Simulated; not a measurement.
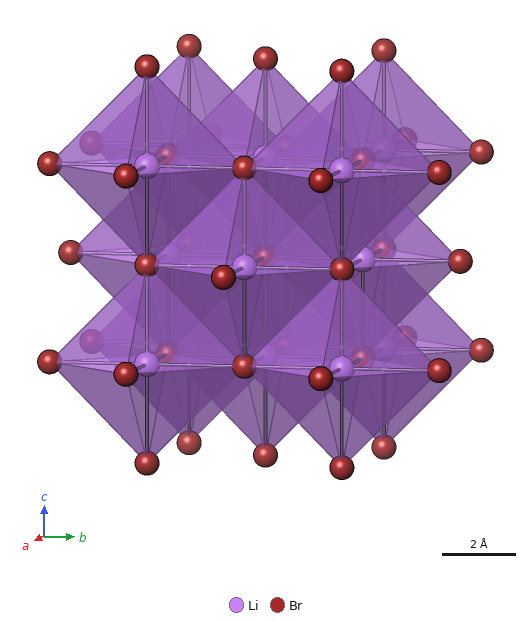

Fig. 1: The input geometry (polyhedral view of the cell 4 times as large as that of the calculation, set on its symmetry axes, seen slightly off an axis; polyhedra are completed across the faces of the cell).

Single-point calculation, with input and output: LiBr

System: LiBr (Fm-3m, 2 atoms in the cell).
Method: DFT, PBEsol, plane waves, PAW, no spin polarisation.

The structure derives from an entry of the Crystallography Open Database.

Input file
```yaml
crystal:
  lattice:
    - [0.0, 2.7445003033, 2.7445003033]
    - [2.7445003033, 0.0, 2.7445003033]
    - [2.7445003033, 2.7445003033, 0.0]
  atoms:
    - { symbol: Li, position: [0.0, 0.0, 0.0] }
    - { symbol: Br, position: [0.5, 0.5, 0.5] }
basis:
  ecutwfc: 420
  ecutrho_ratio: 4
kpoints:
  mp_grid: { grid: [10, 10, 10], shift: [0.5, 0.5, 0.5] }
hamiltonian:
  xc: pbesol
scf:
  occupations: { method: gaussian, width: 0.05 }
  lower_state_search: standard
output:
  forces: true
  stress: true
```

Launch command:
```bash
dft run input.yaml --threads 4 --pin off --max-ram 9216MiB --backend cpu --events-out ev --progress --plain --runs-dir out
```

Output
```
Warning: crystal.symmetry: narrowed to the stabiliser of the k-point mesh — unitary ops 48 → 12; excluded 36 operations that carry a point of the 10×10×10 mesh (shift [0.5, 0.5, 0.5]) off the mesh (the run samples exactly the mesh kpoints.mp_grid names, as under crystal.symmetry.detect: false, and its converged state has the mesh's symmetry, not the crystal's; ε∞, the Born charges and the force constants of a linear response (`dielectric:` by the response, `phonons.method: dfpt`) are averaged over those of the crystal's operations that the state keeps within a tolerance, where `mesh_tensors`, `unaveraged_element` or `gamma_mean_max_change_ev_ang2` stands beside them; a row that `dielectric.field_direction` solves alone is averaged likewise, with nothing beside; a Γ-centred mesh of equal divisions is mapped onto itself by every operation and keeps the whole group, as does a half-shifted one under kpoints.further_shifts: images)
Engine: dft, aarch64-unknown-linux-gnu
Pseudopotentials: kind: paw
Pseudopotential: Li, paw, valence charge 3, recommended cutoff 420 eV (normal), Li.paw
Pseudopotential: Br, paw, valence charge 7, recommended cutoff 420 eV (normal), Br.paw
Functional definition: PBEsol
  exchange = pbesol_x
  correlation = pbesol_c
Crystal: 2 atoms, lattice volume = 41.345 Å³
Basis set: ecut = 420 eV, 869 PW (Γ), exchange–correlation on 54×54×54 points (8 copies of the dense FFT grid, shifted against one another)
Bands: 9, of which v1, the nominal top of the filled ones, is band 5 counted from 1 (4 counted from 0)
Symmetry: 12 space group operations
k-points: 110 of 1000
Non-local potential: Li, projectors of the file, l = 0: 3, l = 1: 2, l = 2: 1
Non-local potential: Br, projectors of the file, l = 0: 2, l = 1: 2, l = 2: 2
PAW form: soft (Blöchl's): semilocal exchange-correlation on the pseudo side does not see the compensation charge
PAW frozen core: Br, regenerated for the run's functional, and the local potential with it (the file was generated under x = pbe(κ = 0.804, μ = 0.2195149727645171), c = pbe(β = 0.06672455060314922))
PAW one-centre angular grid: Li, 110 points (default); XC on 64 Gauss nodes
PAW one-centre angular grid: Br, 110 points (default); XC on 64 Gauss nodes
Initial density: superposition of atomic densities (neutral atoms: chi_scale 0, normalization atom), corrected by the library's trained network
Initial wavefunctions: pseudopotential atomic-orbital guess
Functional: x = pbesol(κ = 0.804, μ = 0.12345679012345678), c = pbesol(β = 0.046)
SCF iter   1: F=—  HF=-2942.581923 eV  |F-HF|=—  |Δ(HF+E_count)|=         —  Δρ=2.15e-3  dr2=2.56e-3  ethr=1.77e-3  ⟨swp⟩=7.3  Hψ=7335  notcnv=0
preconditioner: auto → none  [insulator: Δε(μ)=4.889 eV  Ē_g=12.855 eV  σ=0.050 eV  W_gap=1.00  n_scr=8 (ndim 8)  ℏωp=16.3 eV  f_vac=0.000  D(μ)=0.00/eV (n_scr^D=0)  ε∞_Penn≈2.6]
SCF iter   2: F=—  HF=-2942.580961 eV  |F-HF|=—  |Δ(HF+E_count)|=   9.62e-4  Δρ=8.62e-4  dr2=2.22e-4  ethr=2.56e-5  ⟨swp⟩=2.6  Hψ=2455  notcnv=0
SCF iter   3: F=—  HF=-2942.580923 eV  |F-HF|=—  |Δ(HF+E_count)|=   3.83e-5  Δρ=1.98e-4  dr2=1.14e-5  ethr=2.22e-6  ⟨swp⟩=2.0  Hψ=1118  notcnv=0
SCF iter   4: F=—  HF=-2942.580925 eV  |F-HF|=—  |Δ(HF+E_count)|=   1.98e-6  Δρ=2.95e-5  dr2=2.05e-7  ethr=1.14e-7  ⟨swp⟩=2.3  Hψ=1573  notcnv=0
iter 5 did not close the SCF: its close was put off for the readings that it lacked (scf_convergence_deferred on its scf_iter line)
SCF iter   5: F=-2942.580925 eV  HF=-2942.580925 eV  |F-HF|=1.33e-10  |Δ(HF+E_count)|=   1.74e-7  Δρ=1.54e-6  dr2=8.70e-10  ethr=2.05e-9  ⟨swp⟩=2.8  Hψ=1648  notcnv=0
SCF iter   6: F=-2942.580925 eV  HF=-2942.580925 eV  |F-HF|=4.27e-11  |Δ(HF+E_count)|=  2.04e-10  Δρ=3.30e-7  dr2=5.88e-11  ethr=8.70e-12  ⟨swp⟩=1.9  Hψ=3105  notcnv=0
SCF 1 converged in 6 iterations: F = -2942.580925 eV  dr2 = 5.88e-11
  greatest PAW one-centre occupation: 0.999 electrons in one spin orbital (limit 2), on the Li atom at site 0 (counted from 0), in its partial waves of l = 0
SCF converged after 6 iterations
Free energy (F): -2942.580925 eV
Harris-Foulkes:  -2942.580925 eV  (|F-HF|=4.27e-11)
Internal energy: -2942.580925 eV  (E = F + TS)
E sigma→0 (E₀):  -2942.580925 eV
Fermi energy:    4.464868 eV
--- Per-component energies (eV) ---
  E_band       = -101.322421
  E_kinetic    = 155.450612
  E_local      = -310.648057  (includes V_loc(G=0)·N_el)
  E_nonlocal   = 37.435867
  E_hartree    = 79.120935
  E_xc         = -272.772255
  E_vxc        = -118.418562  (∫ρ·V_xc dr)
  E_paw        = -2222.421150  (= ΣΔE_a)
  E_vpaw       = -23.384073  (= ΣTr[D̂ρ^β])
  E_aug_tail   = 0.000008  (compensation charges beyond the density's cutoff)
  E_ewald      = -408.839156
  E_core_change = 0.092270  (= ΣΔE_core)
  E_smearing   = -0.000000  (= −TS)
  E_closure    = 0.000000  (closes the sum)
  Σ components = -2942.580925   (vs F -2942.580925, Δ=0.00e0)
--- Forces (eV/Å), atoms counted from 1 ---
  atom   1  Li    -0.00000000    -0.00000000    -0.00000000
  atom   2  Br     0.00000000    -0.00000000    -0.00000000
  max |Σ_I F_I| component: 1.54e-30 eV/Å
--- Stress (GPa, compression-positive) ---
       -1.126861      -0.000015      -0.000015
       -0.000015      -1.126861      -0.000015
       -0.000015      -0.000015      -1.126861
  P = ⅓ Tr σ = -1.1269 GPa (-11.269 kbar)
```

Results in brief

```csv
quantity,value
outcome,converged
space group (tolerance 0.01 Å),Fm-3m (225)
electrons treated,10
free energy,−2942.5809 eV
Fermi energy,4.465 eV
pressure,−1.13 GPa
largest force (length of the vector),under 0.001 eV/Å
hardware,"4 threads of Arm Neoverse V2, 24 GiB of memory available, shared host"
wall time,0.71 s (CPU time 2.2 s)
peak memory,0.33 GiB
```

Settings chosen away from the usual ones: scf.lower_state_search = "standard", kpoints.mp_grid.shift = [0.5, 0.5, 0.5]. Warnings of the run: the k-point mesh lowers the symmetry that the run can use.
